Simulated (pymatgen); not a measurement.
# X-ray and neutron powder patterns of SbOF

SbOF in the orthorhombic space group Pnma, a = 8.873 Å, b = 4.099 Å and c = 5.483 Å. Both patterns were computed from this one structure by kinematic theory, for Mo Kα radiation (0.7107 Å) and neutrons of 1.622 Å (nuclear scattering alone). The axis d doesn’t depend on the wavelength, so lines of the same planes stand at the same place.

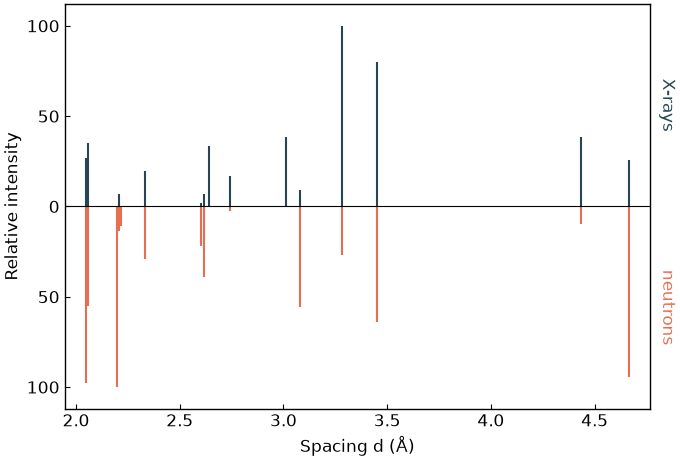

In the range that both cover, (011) (d = 3.283 Å) is the strongest line with X-rays and (311) (d = 2.197 Å) with neutrons. (020) goes from 27 % with X-rays to 98 % with neutrons. (011) goes from 100 % with X-rays to 27 % with neutrons. X-rays scatter from electrons, so Sb with 51 of them outweighs O with 8, and the atoms' scattering falls off towards small d. Neutrons scatter from nuclei, without such a fall-off, and with scattering lengths that have nothing to do with the number of electrons: 5.6 fm for Sb, 5.7 fm for F and 5.8 fm for O. The X-ray pattern was computed with the atoms at rest, the neutron pattern with B factors of 0.5 to 0.6 Å². Both patterns are scaled to their strongest line in the range shown; lines under about 2 % are missing.

Wall times of the underlying runs (pymatgen, SbOF), all on 1 thread of Arm Neoverse V2, shared host:

| run | wall time |
| --- | --- |
| X-ray powder pattern | 1.3 s |
| neutron powder pattern | 1.3 s |
